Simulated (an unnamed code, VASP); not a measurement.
## Al2CoO4: VASP beside the unnamed code

Aim: how closely do two programs agree when they are given the same cell, functional and k mesh?

Method: plane waves, with VASP 6.6.1 beside it; single point at PBE, DFT+U, in the unnamed code.

In doubt: warnings of the run leave room for a lower electronic state, so energies may not be the lowest and differences between runs may mislead.

**1. Set-up**

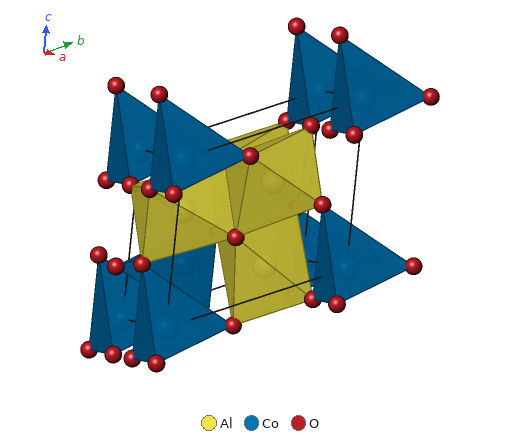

Start, viewed slightly off an axis; aluminium yellow, cobalt blue, oxygen red. Some periodic images of atoms are drawn too.

**2. VASP: single point, PBE, DFT+U**

A single point gives forces, pressure and levels at one fixed geometry, so differences don't come from the geometry; what else differs is listed under the comparison.

Lines of VASP's logs that name or quote its potential files are left out.

Input file INCAR:

```
SYSTEM = Al2CoO4
PREC = Normal
ENCUT = 480
EDIFF = 1E-06
NELM = 150
ISMEAR = -1
SIGMA = 0.02
LREAL = .FALSE.
ALGO = Normal
GGA = PE
NBANDS = 51
ISPIN = 2
MAGMOM = 0 0 0 0 3 3 0 0 0 0 0 0 0 0
LDAU = .TRUE.
LDAUTYPE = 2
LDAUL = -1 2 -1
LDAUU = 0 3.5 0
LDAUJ = 0 0 0
LDAUPRINT = 1
LASPH = .TRUE.
LMAXMIX = 4
LORBIT = 11
LWAVE = .FALSE.
LCHARG = .TRUE.
KPAR = 4
AMIX = 0.2
BMIX = 1E-04
AMIX_MAG = 0.8
BMIX_MAG = 1E-04
```

Input file POSCAR:

```
Al2CoO4
1.0
    0.0000000000      4.0402036295      4.0402036295
    4.0402036295      0.0000000000      4.0402036295
    4.0402036295      4.0402036295      0.0000000000
Al Co O
4 2 8
Direct
    0.6250000000      0.1250000000      0.6250000000
    0.1250000000      0.6250000000      0.6250000000
    0.6250000000      0.6250000000      0.1250000000
    0.6250000000      0.6250000000      0.6250000000
    0.0000000000      0.0000000000      0.0000000000
    0.2500000000      0.2500000000      0.2500000000
    0.3894718400      0.8315844900      0.3894718400
    0.8605281600      0.8605281600      0.8605281600
    0.3894718400      0.3894718400      0.8315844900
    0.8315844900      0.3894718400      0.3894718400
    0.4184155100      0.8605281600      0.8605281600
    0.8605281600      0.8605281600      0.4184155100
    0.3894718400      0.3894718400      0.3894718400
    0.8605281600      0.4184155100      0.8605281600
```

Input file KPOINTS:

```
Automatic mesh
0
Gamma
6 6 6
0 0 0
```

The projector-augmented-wave data sets are Al, Co and O (PBE family, release 64).

Command:

```console
> mpirun -np 4 vasp_std
```

Numbers of over 12 decimals in the logs are rounded to 6 here.

The program printed:

```text
[banner, memory and clock lines left out]
running    4 mpi-ranks, on    1 nodes
 distrk:  each k-point on    1 cores,    4 groups
 distr:  one band on    1 cores,    1 groups

 POSCAR found type information on POSCAR AlCoO
 POSCAR found :  3 types and      14 ions
 LDA part: xc-table for (Slater+PW92), standard interpolation
 POSCAR, INCAR and KPOINTS ok, starting setup
 FFT: planning ... GRIDC
 FFT: planning ... GRID_SOFT
 FFT: planning ... GRID
 WAVECAR not read
 entering main loop
       N       E                     dE             d eps       ncg     rms          rms(c)
DAV:   1     0.797848007231E+03    0.79785E+03   -0.34719E+04  3264   0.149E+03
DAV:   2    -0.529520340300E+01   -0.80314E+03   -0.73668E+03  3658   0.407E+02
DAV:   3    -0.108297618787E+03   -0.10300E+03   -0.10122E+03  3677   0.166E+02
DAV:   4    -0.112176325427E+03   -0.38787E+01   -0.38212E+01  4048   0.346E+01
DAV:   5    -0.112330072869E+03   -0.15375E+00   -0.15320E+00  4277   0.660E+00    0.308E+01
DAV:   6    -0.974243371753E+02    0.14906E+02   -0.54375E+01  4973   0.528E+01    0.254E+01
DAV:   7    -0.991802095374E+02   -0.17559E+01   -0.10700E+01  4392   0.193E+01    0.178E+01
DAV:   8    -0.994330594368E+02   -0.25285E+00   -0.22501E+00  4233   0.967E+00    0.105E+01
DAV:   9    -0.997850869049E+02   -0.35203E+00   -0.37356E-01  4380   0.501E+00    0.352E+00
DAV:  10    -0.998149129655E+02   -0.29826E-01   -0.67825E-02  3858   0.168E+00    0.188E+00
DAV:  11    -0.998298473720E+02   -0.14934E-01   -0.90356E-02  4130   0.182E+00    0.340E-01
DAV:  12    -0.998305155108E+02   -0.66814E-03   -0.92564E-03  4734   0.859E-01    0.193E-01
DAV:  13    -0.998313426739E+02   -0.82716E-03   -0.14498E-03  4196   0.338E-01    0.121E-01
DAV:  14    -0.998314138388E+02   -0.71165E-04   -0.20950E-04  4580   0.122E-01    0.555E-02
DAV:  15    -0.998314457677E+02   -0.31929E-04   -0.80201E-05  4641   0.837E-02    0.165E-02
DAV:  16    -0.998314464616E+02   -0.69389E-06   -0.14876E-05  4188   0.332E-02    0.110E-02
DAV:  17    -0.998314478877E+02   -0.14261E-05   -0.24253E-06  3019   0.175E-02    0.315E-03
DAV:  18    -0.998314479250E+02   -0.37298E-07   -0.11671E-06  2132   0.806E-03
   1 F= -.99831448E+02 E0= -.99831448E+02  d E =-.102059E-11  mag=     6.0000
```

Parts of OUTCAR (step 2):

```text
ion  position               nearest neighbor table
   1  0.625  0.125  0.625-   8 1.91  13 1.91  12 1.91   9 1.91  10 1.91  11 1.91   4 2.86   3 2.86
                             2 2.86   3 2.86   4 2.86   2 2.86
   2  0.125  0.625  0.625-   8 1.91  13 1.91  12 1.91   9 1.91   7 1.91  14 1.91   4 2.86   3 2.86
                             1 2.86   1 2.86   3 2.86   4 2.86
   3  0.625  0.625  0.125-   8 1.91  13 1.91  10 1.91  11 1.91   7 1.91  14 1.91   4 2.86   1 2.86
                             2 2.86   4 2.86   1 2.86   2 2.86
   4  0.625  0.625  0.625-   7 1.91   9 1.91  10 1.91  11 1.91  12 1.91  14 1.91   1 2.86   2 2.86
                             3 2.86   3 2.86   1 2.86   2 2.86
   5  0.000  0.000  0.000-  11 1.95  12 1.95  14 1.95   8 1.95
   6  0.250  0.250  0.250-   7 1.95   9 1.95  10 1.95  13 1.95
   7  0.389  0.832  0.389-   4 1.91   3 1.91   2 1.91   6 1.95
   8  0.861  0.861  0.861-   1 1.91   2 1.91   3 1.91   5 1.95
   9  0.389  0.389  0.832-   4 1.91   2 1.91   1 1.91   6 1.95
  10  0.832  0.389  0.389-   4 1.91   3 1.91   1 1.91   6 1.95
  11  0.418  0.861  0.861-   4 1.91   3 1.91   1 1.91   5 1.95
  12  0.861  0.861  0.418-   4 1.91   2 1.91   1 1.91   5 1.95
  13  0.389  0.389  0.389-   1 1.91   2 1.91   3 1.91   6 1.95
  14  0.861  0.418  0.861-   4 1.91   3 1.91   2 1.91   5 1.95

  LATTYP: Found a face centered cubic cell.
 ALAT       =     8.0804072590

 Subroutine GETGRP returns: Found 48 space group operations
 (whereof 24 operations were pure point group operations)

The static configuration has the point symmetry T_d .
 The point group associated with its full space group is O_h .

 Found     16 irreducible k-points:

   k-points           NKPTS =     16   k-points in BZ     NKDIM =     16   number of bands    NBANDS=     51

   dimension x,y,z NGX =    32 NGY =   32 NGZ =   32
   dimension x,y,z NGXF=    64 NGYF=   64 NGZF=   64

   ENCUT  =  480.0 eV  35.28 Ry    5.94 a.u.  10.21 10.21 10.21*2*pi/ulx,y,z

   NELECT =      78.0000    total number of electrons

 k-points in reciprocal lattice and weights: Automatic mesh
   0.00000000  0.00000000  0.00000000       0.005
   0.16666667  0.00000000  0.00000000       0.037
   0.33333333  0.00000000  0.00000000       0.037
   0.50000000  0.00000000  0.00000000       0.019
   0.16666667  0.16666667  0.00000000       0.028
   0.33333333  0.16666667  0.00000000       0.111
   0.50000000  0.16666667  0.00000000       0.111
  -0.33333333  0.16666667  0.00000000       0.111
  -0.16666667  0.16666667  0.00000000       0.056
[...]
-0.33333333  0.33333333  0.16666667       0.111
  -0.33333333  0.50000000  0.16666667       0.056

atom =   5  type =  2  l = 2

 onsite density matrix

spin component  1

  0.9916  0.0000 -0.0000 -0.0000  0.0000
  0.0000  0.9916 -0.0000  0.0000  0.0000
 -0.0000 -0.0000  0.9705  0.0000  0.0000
 -0.0000  0.0000  0.0000  0.9916 -0.0000
  0.0000  0.0000  0.0000 -0.0000  0.9705

spin component  2

  0.1145 -0.0000  0.0000  0.0000  0.0000
 -0.0000  0.1145  0.0000 -0.0000  0.0000
  0.0000  0.0000  0.9652  0.0000  0.0000
  0.0000 -0.0000  0.0000  0.1145  0.0000
  0.0000  0.0000  0.0000  0.0000  0.9652

 occupancies and eigenvectors

  o =  0.1145  v =  0.0000  0.0000  0.0000  0.0000  0.0000  1.0000  0.0000  0.0000  0.0000  0.0000      0.0000  0.0000  0.0000  0.0000  0.0000  0.0000  0.0000  0.0000  0.0000  0.0000
  o =  0.1145  v =  0.0000  0.0000  0.0000  0.0000  0.0000  0.0000  0.0470  0.0000 -0.9989 -0.0000      0.0000  0.0000  0.0000  0.0000  0.0000  0.0000  0.0000  0.0000  0.0000  0.0000
  o =  0.1145  v =  0.0000  0.0000  0.0000  0.0000  0.0000  0.0000 -0.9989  0.0000 -0.0470 -0.0000      0.0000  0.0000  0.0000  0.0000  0.0000  0.0000  0.0000  0.0000  0.0000  0.0000
  o =  0.9652  v =  0.0000  0.0000  0.0000  0.0000  0.0000  0.0000 -0.0000 -0.9933 -0.0000  0.1155      0.0000  0.0000  0.0000  0.0000  0.0000  0.0000  0.0000  0.0000  0.0000  0.0000
  o =  0.9652  v =  0.0000  0.0000  0.0000  0.0000  0.0000  0.0000 -0.0000  0.1155 -0.0000  0.9933      0.0000  0.0000  0.0000  0.0000  0.0000  0.0000  0.0000  0.0000  0.0000  0.0000
  o =  0.9705  v =  0.0000  0.0000 -0.9989  0.0000  0.0473  0.0000  0.0000  0.0000  0.0000  0.0000      0.0000  0.0000  0.0000  0.0000  0.0000  0.0000  0.0000  0.0000  0.0000  0.0000
  o =  0.9705  v =  0.0000 -0.0000  0.0473 -0.0000  0.9989  0.0000  0.0000  0.0000  0.0000  0.0000      0.0000  0.0000  0.0000  0.0000  0.0000  0.0000  0.0000  0.0000  0.0000  0.0000
  o =  0.9916  v =  1.0000  0.0000  0.0000  0.0000  0.0000  0.0000  0.0000  0.0000  0.0000  0.0000      0.0000  0.0000  0.0000  0.0000  0.0000  0.0000  0.0000  0.0000  0.0000  0.0000
[...]
o =  0.9916  v =  1.0000  0.0000  0.0000  0.0000  0.0000  0.0000  0.0000  0.0000  0.0000  0.0000      0.0000  0.0000  0.0000  0.0000  0.0000  0.0000  0.0000  0.0000  0.0000  0.0000

 average (electrostatic) potential at core
       1 -72.2344       2 -72.2344       3 -72.2344       4 -72.2344       5 -81.3797
       6 -81.3797       7 -67.9867       8 -67.9867       9 -67.9867      10 -67.9867
      11 -67.9867      12 -67.9867      13 -67.9867      14 -67.9867

 E-fermi :   6.6023

 spin component 1
 k-point     1 :       0.0000    0.0000    0.0000
  band No.  band energies     occupation
    ...
     38       5.5297      1.00000
     39       5.5297      1.00000
     40       5.9837      1.00000
     41       5.9837      1.00000
     42       5.9838      1.00000
     43       9.9956      0.00000
     44      13.7461      0.00000
     45      13.7461      0.00000
     46      13.7461      0.00000
     47      14.1023      0.00000
    ...

 k-point     2 :       0.1667    0.0000    0.0000
  band No.  band energies     occupation
    ...
     38       5.5188      1.00000
     39       5.5263      1.00000
     40       5.5264      1.00000
     41       5.9397      1.00000
     42       5.9398      1.00000
     43      10.4526      0.00000
     44      13.5084      0.00000
     45      13.9346      0.00000
     46      13.9346      0.00000
     47      14.1771      0.00000
    ...

 k-point     3 :       0.3333    0.0000    0.0000
  band No.  band energies     occupation
    ...
     38       4.8962      1.00000
     39       5.5367      1.00000
     40       5.5368      1.00000
     41       5.8058      1.00000
     42       5.8059      1.00000
     43      11.4144      0.00000
     44      13.0871      0.00000
     45      14.2862      0.00000
     46      14.4365      0.00000
     47      14.4365      0.00000
    ...

 k-point     4 :       0.5000    0.0000    0.0000
  band No.  band energies     occupation
    ...
     38       4.9333      1.00000
     39       5.6340      1.00000
     40       5.6341      1.00000
     41       5.6379      1.00000
     42       5.6380      1.00000
     43      12.2400      0.00000
     44      12.5373      0.00000
     45      14.3489      0.00000
     46      14.7708      0.00000
     47      14.7708      0.00000
    ...

 k-point     5 :       0.1667    0.1667    0.0000
  band No.  band energies     occupation
    ...
     38       5.5389      1.00000
     39       5.5389      1.00000
     40       5.5873      1.00000
     41       5.8273      1.00000
     42       5.8273      1.00000
     43      10.5986      0.00000
     44      13.7034      0.00000
     45      13.9001      0.00000
     46      13.9001      0.00000
     47      14.1661      0.00000
    ...

 k-point     6 :       0.3333    0.1667    0.0000
  band No.  band energies     occupation
    ...
     38       5.0572      1.00000
     39       5.4481      1.00000
     40       5.5563      1.00000
     41       5.6672      1.00000
     42       5.7688      1.00000
     43      11.3725      0.00000
     44      13.4641      0.00000
     45      14.0625      0.00000
     46      14.2870      0.00000
     47      14.6442      0.00000
    ...

  Total        6.1877951      6.1877951      6.1877951     -0.0000000     -0.0000000      0.0000000
  in kB       75.1634570     75.1634570     75.1634570     -0.0000000     -0.0000000      0.0000000
  external PRESSURE =      75.1634570 kB  Pullay stress =       0.0000000 kB

  energy-cutoff  :      480.00
  volume of cell :      131.90
      direct lattice vectors                 reciprocal lattice vectors
     0.000000000  4.040203629  4.040203629    -0.123756139  0.123756139  0.123756139
     4.040203629  0.000000000  4.040203629     0.123756139 -0.123756139  0.123756139
     4.040203629  4.040203629  0.000000000     0.123756139  0.123756139 -0.123756139

 POSITION                                       TOTAL-FORCE (eV/Angst)
 -----------------------------------------------------------------------------------
      3.03015      5.05025      3.03015        -0.000000     -0.000000     -0.000000
      5.05025      3.03015      3.03015        -0.000000     -0.000000     -0.000000
      3.03015      3.03015      5.05025        -0.000000     -0.000000     -0.000000
      5.05025      5.05025      5.05025        -0.000000     -0.000000     -0.000000
      0.00000      0.00000      0.00000        -0.000000     -0.000000     -0.000000
      2.02010      2.02010      2.02010        -0.000000     -0.000000     -0.000000
      4.93332      3.14709      4.93332         0.114112     -0.114112      0.114112
      6.95342      6.95342      6.95342         0.114112      0.114112      0.114112
      4.93332      4.93332      3.14709         0.114112      0.114112     -0.114112
      3.14709      4.93332      4.93332        -0.114112      0.114112      0.114112
      6.95342      5.16719      5.16719         0.114112     -0.114112     -0.114112
      5.16719      5.16719      6.95342        -0.114112     -0.114112      0.114112
      3.14709      3.14709      3.14709        -0.114112     -0.114112     -0.114112
      5.16719      6.95342      5.16719        -0.114112      0.114112     -0.114112
 -----------------------------------------------------------------------------------
    total drift:                                0.000000      0.000000      0.000000

  FREE ENERGIE OF THE ION-ELECTRON SYSTEM (eV)
  ---------------------------------------------------
  free  energy   TOTEN  =       -99.8314479250 eV

  energy  without entropy=      -99.8314479250  energy(sigma->0) =      -99.83144793

 total charge
# of ion       s       p       d       tot
------------------------------------------
    1        0.313   0.403   0.000   0.716
    2        0.313   0.403   0.000   0.716
    3        0.313   0.403   0.000   0.716
    4        0.313   0.403   0.000   0.716
    5        0.354   0.449   7.163   7.967
    6        0.354   0.449   7.163   7.967
    7        1.552   3.608   0.000   5.161
    8        1.552   3.608   0.000   5.161
    9        1.552   3.608   0.000   5.161
   10        1.552   3.608   0.000   5.161
   11        1.552   3.608   0.000   5.161
   12        1.552   3.608   0.000   5.161
   13        1.552   3.608   0.000   5.161
   14        1.552   3.608   0.000   5.161
--------------------------------------------------
tot         14.380  31.376  14.327  60.083

 magnetization (x)
# of ion       s       p       d       tot
------------------------------------------
    1        0.001   0.002   0.000   0.004
    2        0.001   0.002   0.000   0.004
    3        0.001   0.002   0.000   0.004
    4        0.001   0.002   0.000   0.004
    5        0.016   0.050   2.640   2.705
    6        0.016   0.050   2.640   2.705
    7        0.003   0.040   0.000   0.043
    8        0.003   0.040   0.000   0.043
    9        0.003   0.040   0.000   0.043
   10        0.003   0.040   0.000   0.043
   11        0.003   0.040   0.000   0.043
   12        0.003   0.040   0.000   0.043
   13        0.003   0.040   0.000   0.043
   14        0.003   0.040   0.000   0.043
--------------------------------------------------
tot          0.064   0.427   5.279   5.771

[... 6 further parts left out ...]
```

The run ends at a pressure of 7.52 GPa, with forces up to 0.20 eV/Å.

[end of part 1 of 2]

[Lines on the potential files, build, host, timing and source positions are cut from VASP's logs without a mark.]

[Logs are printed without paths, hosts, clocks, repeated set-up lines and the standing remarks that a program may print on its own settings, such as how far it seeks lower states.]

[Hosts, paths, dates, database ids (printed as entryN), source tags and the programs' standing remarks are cut or masked in the printed files.]
